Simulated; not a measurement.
Single-point calculation of SiIF$_{2}$ (charge +1)

The run: single-point calculation of SiIF$_{2}$, charge +1. Method and program: RKS B3LYP-D4/def2-TZVPP.

The geometry comes from this level: PBE0-D4/def2-TZVP.

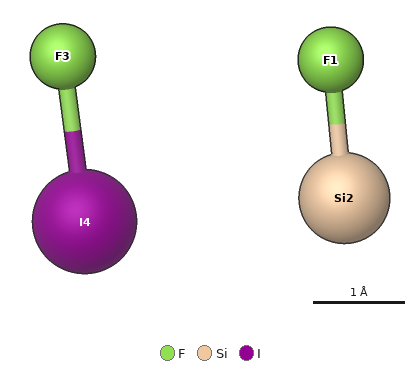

Fig. 1: The structure as given in the input (ball-and-stick view, seen at a tilt; atoms are numbered from 1 in the order of the input).

**Input**
```yaml
crystal:
  periodic: [false, false, false]
  atoms:
    - {symbol: F, position_ang: [1.233868, 0.601982, -0.318452]}
    - {symbol: Si, position_ang: [0.055103, -0.061696, 0.461807]}
    - {symbol: F, position_ang: [-0.432322, 1.847762, -2.409852]}
    - {symbol: I, position_ang: [-1.804486, 1.030661, -1.436436]}
basis:
  gaussian: {orbitals: def2-TZVPP}
total_charge: 1
hamiltonian: {xc: {name: B3LYP}, dispersion: d4}
```

Run on 2 threads of Intel Xeon, 15 GiB of memory available, shared host.

Command:
```bash
dft run in.yaml --threads 2 --pin off --events-out ev --progress --plain --max-ram 4352MiB
```

**Log**
```
Functional definition: B3LYP
  name "B3LYP"
  cite "Stephens, Devlin, Chabalowski & Frisch, J. Phys. Chem. 98, 11623 (1994) doi:10.1021/j100096a001"
  cite "Becke, Phys. Rev. A 38, 3098 (1988) doi:10.1103/PhysRevA.38.3098"
  cite "Lee, Yang & Parr, Phys. Rev. B 37, 785 (1988) doi:10.1103/PhysRevB.37.785"
  cite "Vosko, Wilk & Nusair, Can. J. Phys. 58, 1200 (1980) doi:10.1139/p80-159"
  parameter a0 = 0.2
  parameter ax = 0.72
  parameter ac = 0.81
  exchange = (1 - a0 - ax)*slater_x + ax*b88_x + a0*exact_x
  correlation = (1 - ac)*vwn_rpa_c + ac*lyp_c
1014 factors; their error is unknown
mean field evaluation 1: about -21395.0801 eV, gradient 9.9e1 eV
mean field evaluation 2: about -21131.6671 eV, gradient 3.2e2 eV
mean field evaluation 4: about -21407.8186 eV, gradient 3.7e1 eV
mean field evaluation 8: about -21409.6091 eV, gradient 1.4e-1 eV
mean field evaluation 16: about -21409.8520 eV, gradient 2.7e-4 eV
mean field -21409.85202319 eV, -786.7975497333 hartree, gradient 5.0e-5 eV, S^2 0.000000; 0 other end points of the search recorded, 0 dependent functions left out
reference -21409.85223584 eV, -786.7975575480 hartree; 28, 28 occupied and 126, 126 virtual orbitals, 1014 factors
Total energy: -21410.02345912 eV, -786.8038498876 hartree
```

**Summary**

```csv
quantity,value
outcome,converged
total energy,−21410.0235 eV
mean-field energy,−21409.8522 eV
dispersion energy,−0.1712 eV
SCF solution under orbital rotations,stable
wall time,1.6 s (CPU time 3.1 s)
peak memory,0.34 GiB
```
